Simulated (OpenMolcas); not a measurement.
# Multiconfigurational calculation for Cr³⁺

Cr³⁺, among 6 point charges of −1.3 e at 1.95 Å, tetragonal octahedron (D4h), axial distortion 0.88, whose field is part of the energies. Computed at this level: state-averaged SS-CASPT2, IPEA shift 0.25, imaginary shift 0.1 hartree, closed shells 3s 3p correlated, active space 3 electrons in the shell 3d, basis ANO-RCC-VTZP, DKH2 scalar Hamiltonian, spin-orbit coupling by RASSI with atomic mean-field integrals (OpenMolcas).

## Input file
```
&GATEWAY
Coord
1

Cr 0.0 0.0 0.0
Basis=ANO-RCC-VTZP
Group=XYZ
NoMove
AngMom=0.0 0.0 0.0
AMFI
XField
3 Angstrom 0
1.950000 0.000000 0.000000 -1.300000
0.000000 1.950000 0.000000 -1.300000
0.000000 0.000000 1.716000 -1.300000
&SEWARD
&RASSCF
FileOrb=start.orb
Symmetry=1
Spin=4
nActEl=3 0 0
Inactive=3 6
Ras2=5 0
CIRoot=10 10 1
SDav=10
CIMx=300
Iter=120 100
PrWF=0.3
OrbListing=Nothing
MaxOrb=0
>>> COPY $Project.JobIph JOB001
&RASSCF
FileOrb=start.orb
Symmetry=1
Spin=2
nActEl=3 0 0
Inactive=3 6
Ras2=5 0
CIRoot=40 40 1
SDav=40
CIMx=300
Iter=120 100
PrWF=0.3
OrbListing=Nothing
MaxOrb=0
>>> COPY $Project.JobIph JOB002
&RASSI
NrOfJobIphs=2 10 40
1 2 3 4 5 6 7 8 9 10
1 2 3 4 5 6 7 8 9 10 11 12 13 14 15 16 17 18 19 20 21 22 23 24 25 26 27
28 29 30 31 32 33 34 35 36 37 38 39 40
IphNames
JOB001
JOB002
EJob
SpinOrbit
DIPRint=1.0
SOCoupling=1000.0
Subsets=2
Property=9
'ANGMOM' 1 'ANGMOM' 2 'ANGMOM' 3 'MLTPL  1' 1 'MLTPL  1' 2 'MLTPL  1' 3
'AMFI' 1 'AMFI' 2 'AMFI' 3
SOProperty=3
'ANGMOM' 1 'ANGMOM' 2 'ANGMOM' 3
>>> COPY JOB001 $Project.JobIph
&CASPT2
Multistate=10 1 2 3 4 5 6 7 8 9 10
NoMult
Frozen=2 3
IPEA=0.25
Imaginary=0.1
MaxIter=60
WThr=0.0 0.3 0.05
PrWF=0.5
NoMix
>>> COPY JOB002 $Project.JobIph
&CASPT2
Multistate=40 1 2 3 4 5 6 7 8 9 10 11 12 13 14 15 16 17 18 19 20 21 22
23 24 25 26 27 28 29 30 31 32 33 34 35 36 37 38 39 40
NoMult
Frozen=2 3
IPEA=0.25
Imaginary=0.1
MaxIter=60
WThr=0.0 0.3 0.05
PrWF=0.5
NoMix
```

The file start.orb holds starting orbitals from an earlier step. A driver script formed the levels outside the program, from RASSI's spin-orbit matrix and the CASPT2 energies (for multi-state variants, the effective Hamiltonian), averaged over the components of each term or state. The log and the time are those of the CASPT2 step.

Command:
```bash
OMP_NUM_THREADS=1 MOLCAS_MEM=1689 MOLCAS_PROJECT=a pymolcas a.inp > a.log  # once for each step of the input, in one work folder
```

## The program's output (extracts)
```
--- CASPT2 ---
Orbital specifications:
      -----------------------

      Symmetry species                           1   2
                                                ag  au
      Frozen orbitals                            2   3
      Inactive orbitals                          1   3
      Active orbitals                            5   0
      Secondary orbitals                        22  23
      Deleted orbitals                           0   0
      Number of basis functions                 30  29
Type of calculation                        SS-CASPT2
      Fock operator                              state-specific
      IPEA shift                                 0.25
      Real shift                                 0.00
      Imaginary shift                            0.10
      The input orbitals will be transformed to quasi-canonical
Reference energy:       -1054.4387077089
      E2 (Non-variational):      -0.3348017474
      Shift correction:          -0.0000761826
      E2 (Variational):          -0.3348779301
      Total energy:           -1054.7735856390
      Residual norm:              0.0000007221
      Reference weight:           0.95696
      Contributions to the CASPT2 correlation energy
      Active & Virtual Only:         -0.0205768541
      One Inactive Excited:          -0.1524461658
      Two Inactive Excited:          -0.1617787275
Reference energy:       -1054.4240489101
      E2 (Non-variational):      -0.3342006780
      Shift correction:          -0.0000731890
      E2 (Variational):          -0.3342738670
      Total energy:           -1054.7583227772
      Residual norm:              0.0000007521
      Reference weight:           0.95736
      Contributions to the CASPT2 correlation energy
      Active & Virtual Only:         -0.0201707518
      One Inactive Excited:          -0.1526365245
      Two Inactive Excited:          -0.1613934017
::    CASPT2 Root  1     Total energy:  -1054.77358564
::    CASPT2 Root  2     Total energy:  -1054.75832278
::    CASPT2 Root  3     Total energy:  -1054.75794112
::    CASPT2 Root  4     Total energy:  -1054.75794112
::    CASPT2 Root  5     Total energy:  -1054.74539363
::    CASPT2 Root  6     Total energy:  -1054.74402344
::    CASPT2 Root  7     Total energy:  -1054.74402344
::    CASPT2 Root  8     Total energy:  -1054.69238727
::    CASPT2 Root  9     Total energy:  -1054.69238729
::    CASPT2 Root 10     Total energy:  -1054.67628089
--- CASPT2 ---
Orbital specifications:
      -----------------------

      Symmetry species                           1   2
                                                ag  au
      Frozen orbitals                            2   3
      Inactive orbitals                          1   3
      Active orbitals                            5   0
      Secondary orbitals                        22  23
      Deleted orbitals                           0   0
      Number of basis functions                 30  29
Type of calculation                        SS-CASPT2
      Fock operator                              state-specific
      IPEA shift                                 0.25
      Real shift                                 0.00
      Imaginary shift                            0.10
      The input orbitals will be transformed to quasi-canonical
Reference energy:       -1054.3506305616
      E2 (Non-variational):      -0.3486988180
      Shift correction:          -0.0001019573
      E2 (Variational):          -0.3488007753
      Total energy:           -1054.6994313369
      Residual norm:              0.0000005254
      Reference weight:           0.95290
      Contributions to the CASPT2 correlation energy
      Active & Virtual Only:         -0.0281197701
      One Inactive Excited:          -0.1562363252
      Two Inactive Excited:          -0.1643427227
Reference energy:       -1054.3490960756
      E2 (Non-variational):      -0.3494510814
      Shift correction:          -0.0001055343
      E2 (Variational):          -0.3495566157
      Total energy:           -1054.6986526913
      Residual norm:              0.0000007024
      Reference weight:           0.95251
      Contributions to the CASPT2 correlation energy
      Active & Virtual Only:         -0.0282695375
      One Inactive Excited:          -0.1568050608
      Two Inactive Excited:          -0.1643764831
::    CASPT2 Root  1     Total energy:  -1054.69943134
::    CASPT2 Root  2     Total energy:  -1054.69865269
::    CASPT2 Root  3     Total energy:  -1054.69782724
::    CASPT2 Root  4     Total energy:  -1054.69583288
::    CASPT2 Root  5     Total energy:  -1054.69583286
::    CASPT2 Root  6     Total energy:  -1054.69148549
::    CASPT2 Root  7     Total energy:  -1054.68653410
::    CASPT2 Root  8     Total energy:  -1054.68712967
::    CASPT2 Root  9     Total energy:  -1054.68712967
::    CASPT2 Root 10     Total energy:  -1054.67883430
::    CASPT2 Root 11     Total energy:  -1054.67883430
::    CASPT2 Root 12     Total energy:  -1054.67423590
::    CASPT2 Root 13     Total energy:  -1054.66946809
::    CASPT2 Root 14     Total energy:  -1054.66774866
::    CASPT2 Root 15     Total energy:  -1054.66244373
::    CASPT2 Root 16     Total energy:  -1054.66244373
::    CASPT2 Root 17     Total energy:  -1054.66537847
::    CASPT2 Root 18     Total energy:  -1054.66537847
::    CASPT2 Root 19     Total energy:  -1054.66332327
::    CASPT2 Root 20     Total energy:  -1054.65494808
::    CASPT2 Root 21     Total energy:  -1054.64979350
::    CASPT2 Root 22     Total energy:  -1054.64979350
::    CASPT2 Root 23     Total energy:  -1054.64982825
::    CASPT2 Root 24     Total energy:  -1054.63876198
::    CASPT2 Root 25     Total energy:  -1054.64362470
::    CASPT2 Root 26     Total energy:  -1054.64362471
::    CASPT2 Root 27     Total energy:  -1054.63508691
::    CASPT2 Root 28     Total energy:  -1054.62465698
::    CASPT2 Root 29     Total energy:  -1054.60004921
::    CASPT2 Root 30     Total energy:  -1054.60004921
```

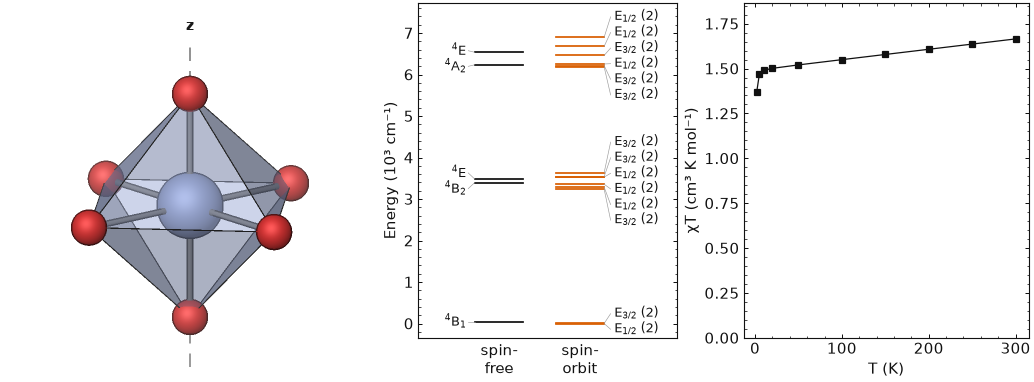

Figure 1. Cr³⁺ (3d³) among 6 point charges of −1.3 e at 1.95 Å, arranged as: tetragonal octahedron (D4h), axial distortion 0.88, with its levels and susceptibility. Labels give the representation in O, Td, D4 or D3 as the site allows (double group for half-integer spin) where it could be assigned and, in brackets, the degeneracy; spin-free states, where drawn, share the zero of the spin-orbit levels. Powder susceptibility by Van Vleck's formula. The ground level is E₁/₂, a Kramers doublet, 100 % from states of spin multiplicity 4. Its principal g values are 0.00, 0.00 and 5.31, easy-axis. The next level lies at 2.4 cm⁻¹ (E₃/₂). The lowest spin-free state is ⁴B₁, from the free-ion F term; of the same spin there follow at 3,350 cm⁻¹ (⁴B₂), 3,430 cm⁻¹ (⁴E) and 6,190 cm⁻¹ (⁴A₂) above it. χT is 1.37 cm³ K mol⁻¹ at 2 K and 1.67 at 300 K, an effective moment of 3.65 μB.

## Key numbers

```
                                 quantity                                                                 value
                                  outcome                                                             converged
      energy of the lowest spin-free term                                                   −1054.77359 hartree
    energy of the lowest spin-orbit level                                                   −1054.77381 hartree
                CASPT2 correlation energy                                                       −0.3349 hartree
largest spread among components of a term                                                              0.0 cm⁻¹
                  lowest reference weight                                                                 0.944
                                 hardware  1 thread of Arm Neoverse V2, 24 GiB of memory available, shared host
                                wall time                                                                 5.2 s
```

## Remarks

To bear in mind: point charges lack covalency, field too small at true ligand charges.
